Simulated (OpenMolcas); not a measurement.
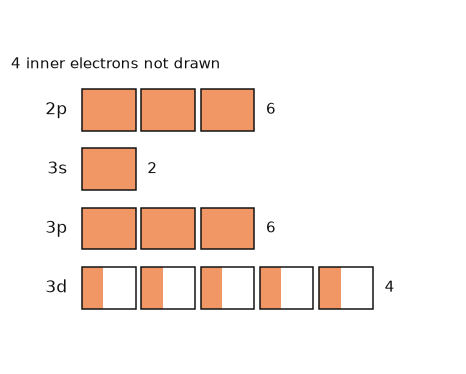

The outer shells of the leading configuration of the lowest level: a box for each of the 2l + 1 orbitals, shaded by the share of the shell that is filled, with the electron count at the right.

# Multiconfigurational calculation for Cr²⁺ (part 1 of 2)

Cr²⁺, among 6 point charges of −1.5 e at 1.95 Å, octahedron (Oh), whose field is part of the energies. Computed at this level: state-averaged CASSCF, active space 4 electrons in the shell 3d, basis ANO-RCC-VDZP, DKH2 scalar Hamiltonian, spin-orbit coupling by RASSI with atomic mean-field integrals (OpenMolcas).

## Input
```
&GATEWAY
Coord
1

Cr 0.0 0.0 0.0
Basis=ANO-RCC-VDZP
Group=XYZ
NoMove
AngMom=0.0 0.0 0.0
AMFI
XField
3 Angstrom 0
1.950000 0.000000 0.000000 -1.500000
0.000000 1.950000 0.000000 -1.500000
0.000000 0.000000 1.950000 -1.500000
&SEWARD
&RASSCF
FileOrb=start.orb
Symmetry=1
Spin=5
nActEl=4 0 0
Inactive=3 6
Ras2=5 0
CIRoot=5 5 1
SDav=5
CIMx=300
Iter=120 100
PrWF=0.3
OrbListing=Nothing
MaxOrb=0
>>> COPY $Project.JobIph JOB001
&RASSCF
FileOrb=start.orb
Symmetry=1
Spin=3
nActEl=4 0 0
Inactive=3 6
Ras2=5 0
CIRoot=45 45 1
SDav=45
CIMx=300
Iter=120 100
PrWF=0.3
OrbListing=Nothing
MaxOrb=0
>>> COPY $Project.JobIph JOB002
&RASSCF
FileOrb=start.orb
Symmetry=1
Spin=1
nActEl=4 0 0
Inactive=3 6
Ras2=5 0
CIRoot=50 50 1
SDav=50
CIMx=300
Iter=120 100
PrWF=0.3
OrbListing=Nothing
MaxOrb=0
>>> COPY $Project.JobIph JOB003
&RASSI
NrOfJobIphs=3 5 45 50
1 2 3 4 5
1 2 3 4 5 6 7 8 9 10 11 12 13 14 15 16 17 18 19 20 21 22 23 24 25 26 27
28 29 30 31 32 33 34 35 36 37 38 39 40 41 42 43 44 45
1 2 3 4 5 6 7 8 9 10 11 12 13 14 15 16 17 18 19 20 21 22 23 24 25 26 27
28 29 30 31 32 33 34 35 36 37 38 39 40 41 42 43 44 45 46 47 48 49 50
IphNames
JOB001
JOB002
JOB003
EJob
SpinOrbit
DIPRint=1.0
SOCoupling=1000.0
Subsets=2
Property=9
'ANGMOM' 1 'ANGMOM' 2 'ANGMOM' 3 'MLTPL  1' 1 'MLTPL  1' 2 'MLTPL  1' 3
'AMFI' 1 'AMFI' 2 'AMFI' 3
SOProperty=3
'ANGMOM' 1 'ANGMOM' 2 'ANGMOM' 3
```

The file start.orb holds starting orbitals from an earlier step. A driver script formed the levels outside the program, from RASSI's spin-orbit matrix and the active-space energies, averaged over the components of each term or state.

Hardware: 1 thread of Arm Neoverse V1, 112 GiB of memory available, shared host.

Launched with:
```bash
OMP_NUM_THREADS=1 MOLCAS_MEM=1689 MOLCAS_PROJECT=a pymolcas a.inp > a.log  # once for each step of the input, in one work folder
```

## Log (extracts)
```
--- SEWARD ---
Basis set label: CR.ANO-RCC...5S4P2D1F.

      Electronic valence basis set:
      ------------------
      Associated Effective Charge  24.000000 au
      Associated Actual Charge     24.000000 au
      Nuclear Model: Point charge

      Shell  nPrim  nBasis  Cartesian Spherical Contaminant
         s      21       5        X
         p      15       4        X
         d      10       2                 X
         f       6       1                 X
                  Relativistic Douglas-Kroll-Hess integrals:
                    - DKH order of Hamiltonian: 2
                    - DKH order of Properties : 0
                  Atomic mean-field integrals
--- RASSCF ---
Wave function specifications:
      -----------------------------

      Number of closed shell electrons          18
      Number of electrons in active shells       4
      Max number of holes in RAS1 space          0
      Max nr of electrons in RAS3 space          0
      Number of inactive orbitals                9
      Number of active orbitals                  5
      Number of secondary orbitals              20
      Spin quantum number                      2.0
      State symmetry                             1
Orbital specifications:
      -----------------------

      Symmetry species                           1   2
                                                ag  au
      Frozen orbitals                            0   0
      Inactive orbitals                          3   6
      Active orbitals                            5   0
      RAS1 orbitals                              0   0
      RAS2 orbitals                              5   0
      RAS3 orbitals                              0   0
      Secondary orbitals                         7  13
      Deleted orbitals                           0   0
      Number of basis functions                 15  19
      Number of CSFs                             5
      Number of root(s) required                 5
      Iter CI   SX   CI       RASSCF       Energy    max ROT     max BLB   max BLB  Level Ln srch  Step   QN
          iter iter root      energy       change     param      element    value   shift minimum  type update
 Nr of preliminary CI iterations:   1
      Total energies have been shifted. Add                -1000.00 au
        1   1    6    0   -53.69025096    0.00E+00  -1.19E-01*   4  10 2 -1.68E-01*  0.40   0.00    SX    NO
        2   1    6    0   -53.74617575   -5.59E-02* -2.99E-02    5  11 2  1.29E-01*  0.57   0.00    SX    NO
        3   1    6    0   -53.75417728   -8.00E-03* -1.61E-02    4  10 2 -2.71E-02*  0.51   0.00    SX    NO
        4   1    6    0   -53.75512972   -9.52E-04*  4.46E-03    5  11 2  1.54E-02*  0.53   0.00    SX    NO
        5   1    5    0   -53.75526500   -1.35E-04* -1.71E-03    4  10 2 -4.12E-03*  0.52   0.78    QN   YES
        6   1    4    0   -53.75528528   -2.03E-05* -6.57E-04    8  15 1  7.08E-04*  0.53   1.14    QN   YES
        7   1    4    0   -53.75528648   -1.20E-06* -1.69E-04    5  12 1 -1.13E-04*  0.53   1.25    QN   YES
        8   1    3    0   -53.75528656   -8.69E-08* -1.90E-05    4  11 1 -2.22E-05   0.53   1.06    QN   YES
        9   1    3    0   -53.75528657   -1.55E-09   5.09E-06    3  10 1 -8.04E-06   0.53   1.27    QN   YES
      Convergence after  9 iterations
       10   1    3    0   -53.75528657   -1.36E-10   5.09E-06    6  12 2 -1.84E-06   0.53   1.27    QN   YES
      Natural orbitals and occupation numbers for root  1
      sym 1:   1.000000   1.000000   1.000000   1.000000  -0.000000
      Natural orbitals and occupation numbers for root  2
      sym 1:   1.000000   1.000000   0.000000   1.000000   1.000000
      Natural orbitals and occupation numbers for root  3
      sym 1:   0.000000   1.000000   1.000000   1.000000   1.000000
::    RASSCF root number  1 Total energy:  -1053.77237044
::    RASSCF root number  2 Total energy:  -1053.77237044
::    RASSCF root number  3 Total energy:  -1053.74389732
::    RASSCF root number  4 Total energy:  -1053.74389732
::    RASSCF root number  5 Total energy:  -1053.74389732
--- RASSCF ---
Wave function specifications:
      -----------------------------

      Number of closed shell electrons          18
      Number of electrons in active shells       4
      Max number of holes in RAS1 space          0
      Max nr of electrons in RAS3 space          0
      Number of inactive orbitals                9
      Number of active orbitals                  5
      Number of secondary orbitals              20
      Spin quantum number                      1.0
      State symmetry                             1
Orbital specifications:
      -----------------------

      Symmetry species                           1   2
                                                ag  au
      Frozen orbitals                            0   0
      Inactive orbitals                          3   6
      Active orbitals                            5   0
      RAS1 orbitals                              0   0
      RAS2 orbitals                              5   0
      RAS3 orbitals                              0   0
      Secondary orbitals                         7  13
      Deleted orbitals                           0   0
      Number of basis functions                 15  19
      Number of CSFs                            45
      Number of root(s) required                45
      Iter CI   SX   CI       RASSCF       Energy    max ROT     max BLB   max BLB  Level Ln srch  Step   QN
          iter iter root      energy       change     param      element    value   shift minimum  type update
 Nr of preliminary CI iterations:   1
      Total energies have been shifted. Add                -1000.00 au
        1   1    4    0   -53.62012931    0.00E+00   1.38E-02    7  14 1 -1.66E-02*  0.51   0.00    SX    NO
        2   1    5    0   -53.62134410   -1.21E-03*  1.78E-03    4  12 2 -1.79E-02*  0.49   0.00    SX    NO
        3   1    5    0   -53.62149213   -1.48E-04* -1.86E-03    7  14 1 -2.24E-03*  0.50   0.00    SX    NO
        4   1    5    0   -53.62151139   -1.93E-05* -2.51E-04    4  12 2 -2.33E-03*  0.49   0.00    SX    NO
        5   1    5    0   -53.62151397   -2.58E-06*  2.02E-04    4  12 2  3.49E-04*  0.49   0.83    QN   YES
        6   1    4    0   -53.62151437   -3.99E-07*  5.02E-05    4   9 2  5.40E-05   0.49   1.19    QN   YES
        7   1    3    0   -53.62151438   -1.70E-08*  2.17E-06    4   9 2  9.34E-06   0.49   1.04    QN   YES
        8   1    3    0   -53.62151438   -9.14E-11   4.91E-07    4   9 2  1.07E-06   0.49   1.10    QN   YES
      Convergence after  8 iterations
        9   1    3    0   -53.62151438   -3.41E-12   4.91E-07    4  12 2  2.28E-07   0.49   1.10    QN   YES
      Natural orbitals and occupation numbers for root  1
      sym 1:   1.000171   0.037112   0.999704   1.838478   0.124535
      Natural orbitals and occupation numbers for root  2
      sym 1:   0.997894   0.037260   1.840636   1.001475   0.122735
      Natural orbitals and occupation numbers for root  3
      sym 1:   1.001630   0.122967   0.997798   1.840374   0.037231
::    RASSCF root number  1 Total energy:  -1053.70397331
::    RASSCF root number  2 Total energy:  -1053.70397331
::    RASSCF root number  3 Total energy:  -1053.70397331
::    RASSCF root number  4 Total energy:  -1053.68277363
::    RASSCF root number  5 Total energy:  -1053.68277363
::    RASSCF root number  6 Total energy:  -1053.68017154
::    RASSCF root number  7 Total energy:  -1053.68017154
::    RASSCF root number  8 Total energy:  -1053.68017154
::    RASSCF root number  9 Total energy:  -1053.67740091
::    RASSCF root number 10 Total energy:  -1053.67740091
::    RASSCF root number 11 Total energy:  -1053.67740091
::    RASSCF root number 12 Total energy:  -1053.66961338
::    RASSCF root number 13 Total energy:  -1053.66485912
::    RASSCF root number 14 Total energy:  -1053.65447483
::    RASSCF root number 15 Total energy:  -1053.65447483
::    RASSCF root number 16 Total energy:  -1053.65447483
::    RASSCF root number 17 Total energy:  -1053.65112548
::    RASSCF root number 18 Total energy:  -1053.65112548
::    RASSCF root number 19 Total energy:  -1053.64905194
::    RASSCF root number 20 Total energy:  -1053.64905194
::    RASSCF root number 21 Total energy:  -1053.64905194
::    RASSCF root number 22 Total energy:  -1053.64141809
::    RASSCF root number 23 Total energy:  -1053.64141809
::    RASSCF root number 24 Total energy:  -1053.64141809
::    RASSCF root number 25 Total energy:  -1053.62337383
::    RASSCF root number 26 Total energy:  -1053.62337383
::    RASSCF root number 27 Total energy:  -1053.62337383
::    RASSCF root number 28 Total energy:  -1053.62066572
::    RASSCF root number 29 Total energy:  -1053.62066572
::    RASSCF root number 30 Total energy:  -1053.62066572
--- RASSCF ---
Wave function specifications:
      -----------------------------

      Number of closed shell electrons          18
      Number of electrons in active shells       4
      Max number of holes in RAS1 space          0
      Max nr of electrons in RAS3 space          0
      Number of inactive orbitals                9
      Number of active orbitals                  5
      Number of secondary orbitals              20
      Spin quantum number                      0.0
      State symmetry                             1
Orbital specifications:
      -----------------------

      Symmetry species                           1   2
                                                ag  au
      Frozen orbitals                            0   0
      Inactive orbitals                          3   6
      Active orbitals                            5   0
      RAS1 orbitals                              0   0
      RAS2 orbitals                              5   0
      RAS3 orbitals                              0   0
      Secondary orbitals                         7  13
      Deleted orbitals                           0   0
      Number of basis functions                 15  19
      Number of CSFs                            50
      Number of root(s) required                50
      Iter CI   SX   CI       RASSCF       Energy    max ROT     max BLB   max BLB  Level Ln srch  Step   QN
          iter iter root      energy       change     param      element    value   shift minimum  type update
 Nr of preliminary CI iterations:   1
      Total energies have been shifted. Add                -1000.00 au
        1   1    3    0   -53.55531042    0.00E+00  -7.31E-03    5  13 1  9.61E-03*  0.49   0.00    SX    NO
        2   1    5    0   -53.55560190   -2.91E-04*  8.86E-04    4  12 2 -8.92E-03*  0.48   0.00    SX    NO
        3   1    5    0   -53.55563793   -3.60E-05*  9.56E-04    5  13 1  1.26E-03*  0.49   0.00    SX    NO
        4   1    5    0   -53.55564274   -4.81E-06* -1.59E-04    4  12 2 -1.20E-03*  0.48   0.00    SX    NO
        5   1    4    0   -53.55564341   -6.71E-07*  1.00E-04    4  12 2  2.17E-04*  0.49   0.79    QN   YES
        6   1    4    0   -53.55564352   -1.10E-07* -2.41E-05    4   9 2  2.99E-05   0.49   1.15    QN   YES
        7   1    3    0   -53.55564353   -4.35E-09   1.48E-06    3  10 1 -7.22E-06   0.49   1.09    QN   YES
      Convergence after  7 iterations
        8   1    3    0   -53.55564353   -6.00E-11   1.48E-06    4   9 2  6.54E-07   0.49   1.09    QN   YES
      Natural orbitals and occupation numbers for root  1
      sym 1:   0.048696   0.123996   1.054647   0.934201   1.838460
      Natural orbitals and occupation numbers for root  2
      sym 1:   0.129762   0.097452   1.782486   1.013764   0.976536
      Natural orbitals and occupation numbers for root  3
      sym 1:   0.051866   0.121461   1.138956   1.826240   0.861478
::    RASSCF root number  1 Total energy:  -1053.66046937
::    RASSCF root number  2 Total energy:  -1053.66046937
::    RASSCF root number  3 Total energy:  -1053.66046937
::    RASSCF root number  4 Total energy:  -1053.65726099
::    RASSCF root number  5 Total energy:  -1053.65726099
::    RASSCF root number  6 Total energy:  -1053.64149498
::    RASSCF root number  7 Total energy:  -1053.63928569
::    RASSCF root number  8 Total energy:  -1053.63826215
::    RASSCF root number  9 Total energy:  -1053.63826215
::    RASSCF root number 10 Total energy:  -1053.63826215
::    RASSCF root number 11 Total energy:  -1053.63266921
::    RASSCF root number 12 Total energy:  -1053.63266921
::    RASSCF root number 13 Total energy:  -1053.63266921
::    RASSCF root number 14 Total energy:  -1053.61397713
::    RASSCF root number 15 Total energy:  -1053.61397713
::    RASSCF root number 16 Total energy:  -1053.61080084
::    RASSCF root number 17 Total energy:  -1053.61080084
::    RASSCF root number 18 Total energy:  -1053.61080084
::    RASSCF root number 19 Total energy:  -1053.59869127
::    RASSCF root number 20 Total energy:  -1053.59869127
::    RASSCF root number 21 Total energy:  -1053.59818231
::    RASSCF root number 22 Total energy:  -1053.58360700
::    RASSCF root number 23 Total energy:  -1053.58360700
::    RASSCF root number 24 Total energy:  -1053.58360700
::    RASSCF root number 25 Total energy:  -1053.57231563
::    RASSCF root number 26 Total energy:  -1053.57231563
::    RASSCF root number 27 Total energy:  -1053.57231563
::    RASSCF root number 28 Total energy:  -1053.55799891
::    RASSCF root number 29 Total energy:  -1053.55771594
::    RASSCF root number 30 Total energy:  -1053.55771594
```

(Continued in part 2.) Outcome of the run: converged.

The OpenMolcas run behind this took 23 s of wall time on one thread of Arm Neoverse V1. The machine was shared, so the time is rough.
